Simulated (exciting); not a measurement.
```xyz
4
Lattice="3.7957 0.0000 0.0000 0.0000 3.7957 0.0000 0.0000 0.0000 3.7957" Properties=species:S:1:pos:R:3 pbc="T T T"
Rh    0.0000    0.0000    0.0000
Rh    1.8979    1.8979    0.0000
Rh    1.8979    0.0000    1.8979
Rh    0.0000    1.8979    1.8979
```

Space group Fm-3m.

Computed with Kohn-Sham DFT of a periodic cell, LDA, spin-orbit coupling, all-electron LAPW+lo, shipped species files in exciting sodium.

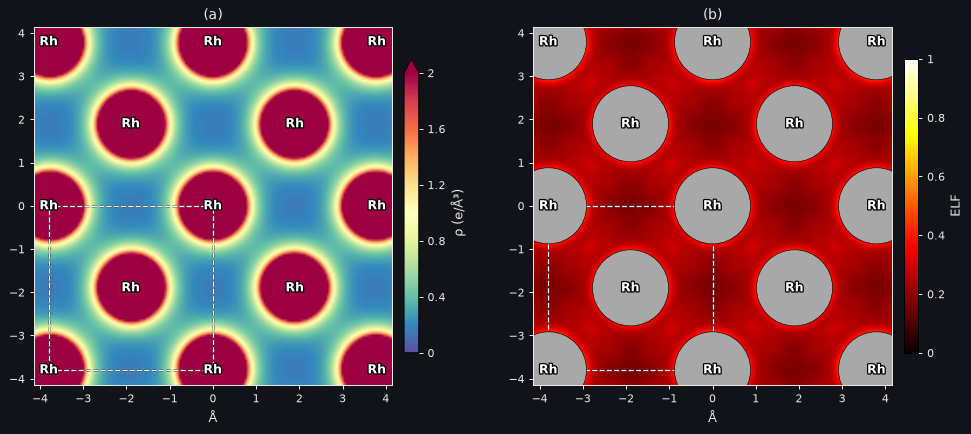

Rh. (a) total electron density; (b) ELF on the (010) plane of the conventional cell. Grey discs cover the atomic cores in the ELF map.

Question: What do the fields say about this system?

Answer: Atoms in the plane: Rh. Rh–Rh (2.68 Å): ρ is about 0.38 e/Å³ halfway; the ELF is about 0.30 at the midpoint: no shared electron pair shows on this line. Between the atoms the lowest density in this plane is 0.16 e/Å³.

Timing: the LDA band structure with spin-orbit coupling behind this took 54 s (wall time) on one thread of Intel Xeon Platinum 8488C (Sapphire Rapids). The command was `OMP_NUM_THREADS=1 exciting_smp`. The host was shared, so the time is rough.
